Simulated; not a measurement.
# Fe_Al in Al2O3 (R-3c), charge +1

How does the lattice of Al2O3 (R-3c) respond to Fe_Al at charge +1, and which states lie at the filling edge? The model is a cell of 80 host atoms with 1 Al taken out and 1 Fe put in.

Calculated with an electronic-structure code; plane-wave PAW DFT, PBEsol; relaxation and single points of a defect supercell at fixed charge in a uniform background.

## (1) The structure

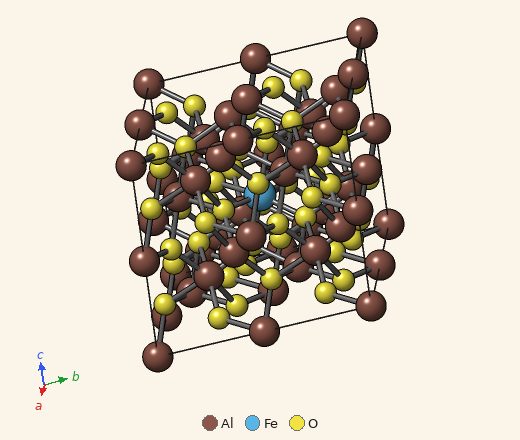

Start, viewed slightly off an axis; aluminium brown, iron blue, oxygen yellow. Bonds to atoms that aren't drawn are left out. Some periodic images of atoms are drawn too.

The cell holds 80 atoms: 31 Al, 1 Fe and 48 O. Its edges and angles: a = 10.278 Å, b = 10.278 Å, c = 10.278 Å, α = 55.3°, β = 55.3°, γ = 55.3°. It derives from Al2O3 (space group R-3c). Nearest the centre at fractional (0.426, 0.426, 0.426): Fe2 at 0.00 Å, O49 at 1.86 Å, O20 at 1.86 Å, O26 at 1.86 Å, O47 at 1.97 Å, O25 at 1.97 Å, O18 at 1.97 Å, Al1 at 2.66 Å. The cell carries charge +1.

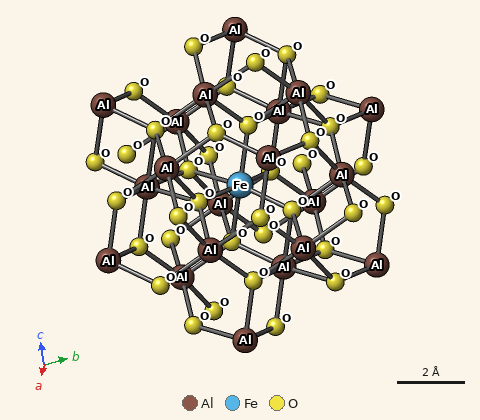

The atoms within 5 Å of the centre.

The host's dielectric constants go in as inputs: (3.29, 3.29, 3.26) for the electrons alone, (9.66, 9.66, 11.75) with the ions, from a response run on this crystal (DFPT, PBEsol) at that run's own cell.

The cell's shortest repeat is 9.5 Å.

Spin is on, and the cell's moment is fixed at 4 μB.

## (2) Relaxation, PBEsol

Random displacements of about 0.05 Å break the site symmetry at the start, so that the relaxation can reach a distorted minimum if there is one. Forces are taken at one point at (¼, ¼, ¼). The cell holds 1 electron fewer than the neutral one, with a uniform background that keeps it neutral on the whole. The moment is locked at 4 μB to get this spin state; other moments, where tried, are runs of their own.

Contents of qp1_M4.relax/input.yaml:

```yaml
crystal:
  lattice:
    - [4.77330533, 2.75586912, 8.67524507]
    - [-4.77330533, 2.75586912, 8.67524507]
    - [0.0, -5.51173823, 8.67524507]
  atoms:
    - { symbol: Al, position: [0.3239766, 0.3239766, 0.3239766] }
    - { symbol: Fe, position: [0.4260234, 0.4260234, 0.4260234], spin: 4.0 }
    - { symbol: Al, position: [0.0739766, 0.0739766, 0.0739766] }
    - { symbol: Al, position: [0.1760234, 0.1760234, 0.1760234] }
    - { symbol: O, position: [0.22208415, 0.02791585, 0.375] }
    - { symbol: O, position: [0.47208415, 0.125, 0.27791585] }
    - { symbol: O, position: [0.02791585, 0.375, 0.22208415] }
    - { symbol: O, position: [0.375, 0.22208415, 0.02791585] }
    - { symbol: O, position: [0.125, 0.27791585, 0.47208415] }
    - { symbol: O, position: [0.27791585, 0.47208415, 0.125] }
    - { symbol: Al, position: [0.3239766, 0.3239766, 0.8239766] }
    - { symbol: Al, position: [0.4260234, 0.4260234, 0.9260234] }
    - { symbol: Al, position: [0.0739766, 0.0739766, 0.5739766] }
    - { symbol: Al, position: [0.1760234, 0.1760234, 0.6760234] }
    - { symbol: O, position: [0.22208415, 0.02791585, 0.875] }
    - { symbol: O, position: [0.47208415, 0.125, 0.77791585] }
    - { symbol: O, position: [0.02791585, 0.375, 0.72208415] }
    - { symbol: O, position: [0.375, 0.22208415, 0.52791585] }
    - { symbol: O, position: [0.125, 0.27791585, 0.97208415] }
    - { symbol: O, position: [0.27791585, 0.47208415, 0.625] }
    - { symbol: Al, position: [0.3239766, 0.8239766, 0.3239766] }
    - { symbol: Al, position: [0.4260234, 0.9260234, 0.4260234] }
    - { symbol: Al, position: [0.0739766, 0.5739766, 0.0739766] }
    - { symbol: Al, position: [0.1760234, 0.6760234, 0.1760234] }
    - { symbol: O, position: [0.22208415, 0.52791585, 0.375] }
    - { symbol: O, position: [0.47208415, 0.625, 0.27791585] }
    - { symbol: O, position: [0.02791585, 0.875, 0.22208415] }
    - { symbol: O, position: [0.375, 0.72208415, 0.02791585] }
    - { symbol: O, position: [0.125, 0.77791585, 0.47208415] }
    - { symbol: O, position: [0.27791585, 0.97208415, 0.125] }
    - { symbol: Al, position: [0.3239766, 0.8239766, 0.8239766] }
    - { symbol: Al, position: [0.4260234, 0.9260234, 0.9260234] }
    - { symbol: Al, position: [0.0739766, 0.5739766, 0.5739766] }
    - { symbol: Al, position: [0.1760234, 0.6760234, 0.6760234] }
    - { symbol: O, position: [0.22208415, 0.52791585, 0.875] }
    - { symbol: O, position: [0.47208415, 0.625, 0.77791585] }
    - { symbol: O, position: [0.02791585, 0.875, 0.72208415] }
    - { symbol: O, position: [0.375, 0.72208415, 0.52791585] }
    - { symbol: O, position: [0.125, 0.77791585, 0.97208415] }
    - { symbol: O, position: [0.27791585, 0.97208415, 0.625] }
    - { symbol: Al, position: [0.8239766, 0.3239766, 0.3239766] }
    - { symbol: Al, position: [0.9260234, 0.4260234, 0.4260234] }
    - { symbol: Al, position: [0.5739766, 0.0739766, 0.0739766] }
    - { symbol: Al, position: [0.6760234, 0.1760234, 0.1760234] }
    - { symbol: O, position: [0.72208415, 0.02791585, 0.375] }
    - { symbol: O, position: [0.97208415, 0.125, 0.27791585] }
    - { symbol: O, position: [0.52791585, 0.375, 0.22208415] }
    - { symbol: O, position: [0.875, 0.22208415, 0.02791585] }
    - { symbol: O, position: [0.625, 0.27791585, 0.47208415] }
    - { symbol: O, position: [0.77791585, 0.47208415, 0.125] }
    - { symbol: Al, position: [0.8239766, 0.3239766, 0.8239766] }
    - { symbol: Al, position: [0.9260234, 0.4260234, 0.9260234] }
    - { symbol: Al, position: [0.5739766, 0.0739766, 0.5739766] }
    - { symbol: Al, position: [0.6760234, 0.1760234, 0.6760234] }
    - { symbol: O, position: [0.72208415, 0.02791585, 0.875] }
    - { symbol: O, position: [0.97208415, 0.125, 0.77791585] }
    - { symbol: O, position: [0.52791585, 0.375, 0.72208415] }
    - { symbol: O, position: [0.875, 0.22208415, 0.52791585] }
    - { symbol: O, position: [0.625, 0.27791585, 0.97208415] }
    - { symbol: O, position: [0.77791585, 0.47208415, 0.625] }
    - { symbol: Al, position: [0.8239766, 0.8239766, 0.3239766] }
    - { symbol: Al, position: [0.9260234, 0.9260234, 0.4260234] }
    - { symbol: Al, position: [0.5739766, 0.5739766, 0.0739766] }
    - { symbol: Al, position: [0.6760234, 0.6760234, 0.1760234] }
    - { symbol: O, position: [0.72208415, 0.52791585, 0.375] }
    - { symbol: O, position: [0.97208415, 0.625, 0.27791585] }
    - { symbol: O, position: [0.52791585, 0.875, 0.22208415] }
    - { symbol: O, position: [0.875, 0.72208415, 0.02791585] }
    - { symbol: O, position: [0.625, 0.77791585, 0.47208415] }
    - { symbol: O, position: [0.77791585, 0.97208415, 0.125] }
    - { symbol: Al, position: [0.8239766, 0.8239766, 0.8239766] }
    - { symbol: Al, position: [0.9260234, 0.9260234, 0.9260234] }
    - { symbol: Al, position: [0.5739766, 0.5739766, 0.5739766] }
    - { symbol: Al, position: [0.6760234, 0.6760234, 0.6760234] }
    - { symbol: O, position: [0.72208415, 0.52791585, 0.875] }
    - { symbol: O, position: [0.97208415, 0.625, 0.77791585] }
    - { symbol: O, position: [0.52791585, 0.875, 0.72208415] }
    - { symbol: O, position: [0.875, 0.72208415, 0.52791585] }
    - { symbol: O, position: [0.625, 0.77791585, 0.97208415] }
    - { symbol: O, position: [0.77791585, 0.97208415, 0.625] }
  host:
    repeats: [2, 2, 2]
    atoms:
      - { symbol: Al, position: [0.6479532, 0.6479532, 0.6479532] }
      - { symbol: Al, position: [0.8520468, 0.8520468, 0.8520468] }
      # ... 8 more atoms of the perfect host
total_charge: 1
basis:
  ecutwfc: 420
  xc_grid: 2
hamiltonian:
  xc: pbesol
  pseudopotentials: { kind: paw, paw: { folder: soft_1 }, xc_functional: pbe }
kpoints:
  mp_grid: { grid: [1, 1, 1], shift: [0.25, 0.25, 0.25] }
magnetization:
  spin_polarized: true
  initial_magnetization: 4
  spin_locking: { lock_magnetization: hard }
scf:
  occupations: { method: fixed }
  max_iter: 80
output:
  forces: true
  charged_corrections:
    epsilon: [3.29, 3.29, 3.26]
    static_epsilon: [9.66, 9.66, 11.75]
    defect_position: [0.426023, 0.426023, 0.426023]
relax:
  f_tol: 0.02
  max_steps: 80
  random_displacement: { amplitude: 0.05, seed: 7253 }
checkpoint:
  write: "../qp1_M4.relax.run"
  compress: false
  write_wavefunctions: true
  write_every: 100000
```

Started as:

```bash
$ dft run input.yaml --threads 4 --pin off --max-ram 15073MiB --backend cpu --events-out ev --progress --plain --runs-dir out
```

Numbers of over 12 decimals in the logs are rounded to 6 here.

Output:

```text
[... repeated set-up lines and file paths are left out, and long positions are rounded to six places ...]
Engine: dft, aarch64-unknown-linux-gnu
Pseudopotentials: kind: paw
Pseudopotential: Al, paw, valence charge 3, recommended cutoff 420 eV (normal), soft_1/Al.paw
Pseudopotential: Fe, paw, valence charge 16, recommended cutoff 420 eV (normal), soft_1/Fe.paw
Pseudopotential: O, paw, valence charge 6, recommended cutoff 420 eV (normal), soft_1/O.paw
Functional definition: PBEsol
  exchange = pbesol_x
  correlation = pbesol_c
Crystal: 80 atoms, lattice volume = 684.717 Å³
Basis set: ecut = 420 eV, 13355 PW (Γ), exchange–correlation on 144×144×144 points (8 copies of the dense FFT grid, shifted against one another)
Bands: 280, of which v1, the nominal top of the filled ones, is band 198 counted from 1 (197 counted from 0)
Symmetry: 1 space group operations
k-points: 1
Non-local potential: Al, projectors of the file, l = 0: 2, l = 1: 2, l = 2: 1
Non-local potential: Fe, projectors of the file, l = 0: 3, l = 1: 2, l = 2: 3, l = 3: 1
Non-local potential: O, projectors of the file, l = 0: 2, l = 1: 2, l = 2: 1
PAW form: soft (Blöchl's): semilocal exchange-correlation on the pseudo side does not see the compensation charge
PAW frozen core: Al, regenerated for the run's functional, and the local potential with it (the file was generated under x = pbe(κ = 0.804, μ = 0.219515), c = pbe(β = 0.066725))
PAW frozen core: Fe, regenerated for the run's functional, and the local potential with it (the file was generated under x = pbe(κ = 0.804, μ = 0.219515), c = pbe(β = 0.066725))
PAW frozen core: O, regenerated for the run's functional, and the local potential with it (the file was generated under x = pbe(κ = 0.804, μ = 0.219515), c = pbe(β = 0.066725))
PAW one-centre angular grid: Al, 110 points (default); XC on 64 Gauss nodes
PAW one-centre angular grid: Fe, 590 points (default); XC on 64 Gauss nodes
PAW one-centre angular grid: O, 110 points (default); XC on 64 Gauss nodes
Initial density: superposition of atomic densities (chi_scale 0.1, normalization cell, long waves kept (reshape's long-wave potential 0.44 eV rms))
Starting moments: Σ|m| = 4 μB on 1 of 80 sites
Initial wavefunctions: pseudopotential atomic-orbital guess
Functional: x = pbesol(κ = 0.804, μ = 0.123457), c = pbesol(β = 0.046)
SCF iter   1: F=—  HF=-47803.726497 eV  |F-HF|=—  |Δ(HF+E_count)|=         —  Δρ=1.47e-1 (↑6.53e-2 ↓1.47e-1)  dr2=3.76e2  dr2_m=1.99e1  M=4.000 μB ∫|m|=4.069 μB  β_m=0.30  ethr=3.10e-3  ⟨swp⟩=4.5  Hψ=1685  notcnv=0  defer=156
preconditioner: auto → Resta (q_TF=auto, 2.490 Å⁻¹)  ε∞=3.5  [insulator: Δε(μ)=0.034 eV  Ē_g=17.834 eV  n_scr=174 (ndim 8)  ℏωp=28.0 eV  f_vac=0.000  ε∞_Penn≈3.5]
spin=Collinear: Resta preconditioning applied to the charge; magnetization (m = ρ↑ − ρ↓) channel mixes plain (no charge-response kernel on spin).
SCF iter   2: F=—  HF=-47783.309640 eV  |F-HF|=—  |Δ(HF+E_count)|=    2.04e1  Δρ=7.96e-2 (↑7.96e-2 ↓6.39e-2)  dr2=1.43e2  dr2_m=9.80e-1  M=4.000 μB ∫|m|=4.069 μB  β_m=0.26  ethr=3.10e-3  ⟨swp⟩=4.5  Hψ=1506  notcnv=0  defer=161
SCF iter   3: F=—  HF=-47761.867276 eV  |F-HF|=—  |Δ(HF+E_count)|=    2.14e1  Δρ=3.50e-2 (↑2.64e-2 ↓3.50e-2)  dr2=2.15e1  dr2_m=9.32e-1  M=4.000 μB ∫|m|=4.154 μB  β_m=0.38  ethr=3.10e-3  ⟨swp⟩=3.5  Hψ=990  notcnv=0  defer=159
SCF iter   4: F=—  HF=-47757.795595 eV  |F-HF|=—  |Δ(HF+E_count)|=    4.07e0  Δρ=2.00e-2 (↑2.00e-2 ↓1.52e-2)  dr2=4.92e0  dr2_m=3.25e-1  M=4.000 μB ∫|m|=4.227 μB  β_m=0.42  ethr=3.10e-3  ⟨swp⟩=3.0  Hψ=895  notcnv=0  defer=159
SCF iter   5: F=—  HF=-47757.316886 eV  |F-HF|=—  |Δ(HF+E_count)|=   4.79e-1  Δρ=1.33e-2 (↑1.33e-2 ↓1.07e-2)  dr2=2.15e0  dr2_m=1.78e-1  M=4.000 μB ∫|m|=4.146 μB  β_m=0.40  ethr=1.24e-3  ⟨swp⟩=2.0  Hψ=584  notcnv=0  defer=157
SCF iter   6: F=—  HF=-47757.081123 eV  |F-HF|=—  |Δ(HF+E_count)|=   2.36e-1  Δρ=1.03e-2 (↑1.03e-2 ↓4.61e-3)  dr2=5.65e-1  dr2_m=1.48e-1  M=4.000 μB ∫|m|=4.207 μB  β_m=0.43  ethr=5.43e-4  ⟨swp⟩=2.5  Hψ=690  notcnv=0  defer=158
SCF iter   7: F=—  HF=-47757.099041 eV  |F-HF|=—  |Δ(HF+E_count)|=   1.79e-2  Δρ=9.68e-3 (↑9.68e-3 ↓3.40e-3)  dr2=4.47e-1  dr2_m=1.46e-1  M=4.000 μB ∫|m|=4.140 μB  β_m=0.33  ethr=1.43e-4  ⟨swp⟩=3.0  Hψ=808  notcnv=0  defer=160
SCF iter   8: F=—  HF=-47757.066839 eV  |F-HF|=—  |Δ(HF+E_count)|=   3.22e-2  Δρ=7.10e-3 (↑7.10e-3 ↓1.57e-3)  dr2=1.94e-1  dr2_m=7.83e-2  M=4.000 μB ∫|m|=4.143 μB  β_m=0.41  ethr=1.13e-4  ⟨swp⟩=2.0  Hψ=409  notcnv=0  defer=159
SCF iter   9: F=—  HF=-47757.059620 eV  |F-HF|=—  |Δ(HF+E_count)|=   7.22e-3  Δρ=4.90e-3 (↑4.90e-3 ↓6.99e-4)  dr2=9.36e-2  dr2_m=3.64e-2  M=4.000 μB ∫|m|=4.094 μB  β_m=0.32  ethr=4.90e-5  ⟨swp⟩=2.0  Hψ=408  notcnv=0  defer=160
SCF iter  10: F=—  HF=-47757.059670 eV  |F-HF|=—  |Δ(HF+E_count)|=   5.00e-5  Δρ=3.69e-3 (↑3.69e-3 ↓6.17e-4)  dr2=5.15e-2  dr2_m=2.21e-2  M=4.000 μB ∫|m|=4.113 μB  β_m=0.27  ethr=2.36e-5  ⟨swp⟩=2.0  Hψ=493  notcnv=0  defer=160
SCF iter  11: F=—  HF=-47757.059119 eV  |F-HF|=—  |Δ(HF+E_count)|=   5.52e-4  Δρ=1.84e-3 (↑1.84e-3 ↓4.14e-4)  dr2=1.37e-2  dr2_m=5.40e-3  M=4.000 μB ∫|m|=4.080 μB  β_m=0.35  ethr=1.30e-5  ⟨swp⟩=2.0  Hψ=408  notcnv=0  defer=159
[...]
relax step   6: F+E_penalty+E_count = -47758.92759254 eV  Δ(F+E_penalty+E_count) = -3.688e-2 eV  max|allowed force component| = 2.961e-1 eV/Å  Δτ_max = 0.0303 Å  (14 SCF iters, accepted)
relax step   7: F+E_penalty+E_count = -47758.84843390 eV  Δ(F+E_penalty+E_count) = +7.916e-2 eV  max|allowed force component| = 8.356e-1 eV/Å  Δτ_max = 0.0977 Å  (7 SCF iters, dr2 threshold 5.48e-6 eV, rejected (line search))
relax step   8: F+E_penalty+E_count = -47758.95921204 eV  Δ(F+E_penalty+E_count) = -3.162e-2 eV  max|allowed force component| = 1.181e-1 eV/Å  Δτ_max = 0.0284 Å  (10 SCF iters, accepted)
relax step   9: F+E_penalty+E_count = -47758.93148091 eV  Δ(F+E_penalty+E_count) = +2.773e-2 eV  max|allowed force component| = 3.195e-1 eV/Å  Δτ_max = 0.0500 Å  (7 SCF iters, dr2 threshold 2.22e-6 eV, rejected (line search))
relax step  10: F+E_penalty+E_count = -47758.95776294 eV  Δ(F+E_penalty+E_count) = +1.449e-3 eV  max|allowed force component| = 2.146e-1 eV/Å  Δτ_max = 0.0250 Å  (9 SCF iters, rejected (line search))
relax step  11: F+E_penalty+E_count = -47758.96477690 eV  Δ(F+E_penalty+E_count) = -5.565e-3 eV  max|allowed force component| = 2.408e-2 eV/Å  Δτ_max = 0.0119 Å  (8 SCF iters, accepted)
[...]
relax step  12: F+E_penalty+E_count = -47758.96491196 eV  Δ(F+E_penalty+E_count) = -1.351e-4 eV  max|allowed force component| = 1.451e-2 eV/Å  Δτ_max = 0.0023 Å  (7 SCF iters, accepted)
NSCF: frozen V_eff on 1 k-points
the band table was solved once a step of the walk had ended and its energy, with any forces and stress, was formed, with the checks that follow a solve (2866 applications of the Hamiltonian). They found nothing against the state; [...]
SCF converged after 7 iterations
Stability checked in part: among states of this total moment the steps that led to this state did not find it unstable. No probe was made; neither looks for a lower state of another moment (fixed_total_moment; see scf.lower_state_search)
Magnetization: 4.0000 μB (200.0000 up, 196.0000 down)
Absolute magnetization: 4.1697 μB (∫|ρ↑−ρ↓|, with the PAW one-centre terms)
Spin contamination: 0.0486 ħ² per cell (⟨S²⟩ above its minimum at these occupations)
Per-site moments (μB) at R_I (Å): [(0.000510897, 0.759316), (2.905563, 0.746796), (6.566393056426228e-5, 0.766158), [... 77 left out ...]
Free energy (F): -47758.964912 eV
Harris-Foulkes:  -47758.964912 eV  (|F-HF|=8.95e-9)
Internal energy: -47758.964912 eV  (E = F + TS)
E sigma→0 (E₀):  -47758.964912 eV
Fermi energy:    8.958478 (↑ 8.958478, ↓ 7.617707) eV
--- Per-component energies (eV) ---
  E_band       = 83.598535
  E_kinetic    = 9366.736165
  E_local      = -19629.694366  (includes V_loc(G=0)·N_el)
  E_nonlocal   = 3102.181661
  E_hartree    = 7641.505613
  E_xc         = -4738.115118
  E_vxc        = -5508.050271  (∫ρ·V_xc dr)
  E_paw        = -23063.682256  (= ΣΔE_a)
  E_vpaw       = -2530.620219  (= ΣTr[D̂ρ^β])
  E_aug_tail   = 0.037058  (compensation charges beyond the density's cutoff)
  E_ewald      = -20440.400001
  E_core_change = 2.466333  (= ΣΔE_core)
  E_smearing   = -0.000000  (= −TS)
  E_closure    = -0.000000  (closes the sum)
  E_deformation_potential = 18.667959  (in the stress; not in F)
  Σ components = -47758.964912   (vs F -47758.964912, Δ=0.00e0)
--- Forces (eV/Å), atoms counted from 1 ---
  atom   1  Al    -0.00191895     0.00456139    -0.01414284
  atom   2  Fe     0.00728710     0.01450706     0.00542549
  [... 15 atoms left out ...]
  atom  18  O      0.00210826    -0.00949252    -0.01198346
  [... 1 atom left out ...]
  atom  20  O     -0.00008188    -0.00256532     0.00800013
  [... 4 atoms left out ...]
  atom  25  O     -0.00020751     0.01170731    -0.01115467
  atom  26  O     -0.00088585     0.00190450    -0.00034604
  [... 20 atoms left out ...]
  atom  47  O      0.00124391    -0.00426908     0.00108926
  [... 1 atom left out ...]
  atom  49  O      0.00044434     0.00659005     0.00673228
  [... 3 atoms left out ...]
  atom  53  Al    -0.00437229    -0.00051427    -0.00273963
  [... 9 atoms left out ...]
  atom  63  Al     0.00133693    -0.00133378     0.00675525
  [... 17 atoms left out ...]
  max |Σ_I F_I| component: 1.30e-5 eV/Å
--- Charged-cell corrections in eV (Makov–Payne, q = +1.000 e, ε = [9.660, 9.660, 11.750]) ---
  F (periodic)     = -47758.964912  (uncorrected; the corrections below are reported, never added to it)
  E_corr1          = +0.228800  (monopole, q²α_M/2ε̄L, of the cell on which ε is isotropic)
  F Makov-Payne    = -47758.736112  (F + E_corr1; no measured alignment; for a localised charge, not one spread in a band: unchecked)
  no potential alignment in this run, which stands beside a crystal: run the host's input off dft write-host-input, and read the two finished runs by dft place-levels (neither reads a slab, a wire or a sheet, whose cell leaves a vacuum)
--- Band table (eV) ---
  k-point 0 ↑: bands = ["-81.7024", "-48.0186", "-47.8402", "-47.6027", [... 272 left out ...] "20.5681", "20.7701", "20.7930", "20.8060"]
  k-point 0 ↓: bands = ["-77.8966", "-44.6350", "-44.1313", "-43.5644", [... 272 left out ...] "20.5974", "20.7875", "20.8111", "20.8223"]
--- Relaxed structure (12 steps of the walk, 8 accepted, 0 SCFs on fresh bases) ---
  F+E_penalty+E_count = -47758.96491196 eV   max|allowed force component| = 1.451e-2 eV/Å
  atoms:
    - { symbol: Al, position: [0.320631, 0.326674, 0.320044] }
    - { symbol: Fe, position: [0.426620, 0.424471, 0.426035] }
    [... 15 atoms left out ...]
    - { symbol: O, position: [0.378096, 0.225189, 0.525680] }
    [... 1 atom left out ...]
    - { symbol: O, position: [0.278404, 0.470956, 0.623858] }
    [... 4 atoms left out ...]
    - { symbol: O, position: [0.212051, 0.528924, 0.374279] }
    - { symbol: O, position: [0.467220, 0.620327, 0.284227] }
    [... 20 atoms left out ...]
    - { symbol: O, position: [0.526437, 0.377670, 0.218225] }
    [... 1 atom left out ...]
    - { symbol: O, position: [0.633411, 0.271622, 0.471346] }
    [... 3 atoms left out ...]
    - { symbol: Al, position: [0.578811, 0.070103, 0.575734] }
    [... 9 atoms left out ...]
    - { symbol: Al, position: [0.576622, 0.574756, 0.068795] }
    [... 17 atoms left out ...]
```

Run time: 3.9 min. Hardware: 4 threads of Arm Neoverse V1, shared host; peak memory 2.4 GiB; 15 min of CPU time.

(Part 1 of 2 ends here.)

[Logs are printed without paths, hosts, clocks, repeated set-up lines and the standing remarks that a program may print on its own settings, such as how far it seeks lower states.]

[Hosts, paths, dates, database ids (printed as entryN), source tags and the programs' standing remarks are cut or masked in the printed files.]

[A defect's name tells the site on which it was built; relaxed atoms can leave that site.]

[For some hosts the program warned that the k-mesh of the response run may be too coarse for force constants and the static dielectric constant; such warnings are not shown here.]
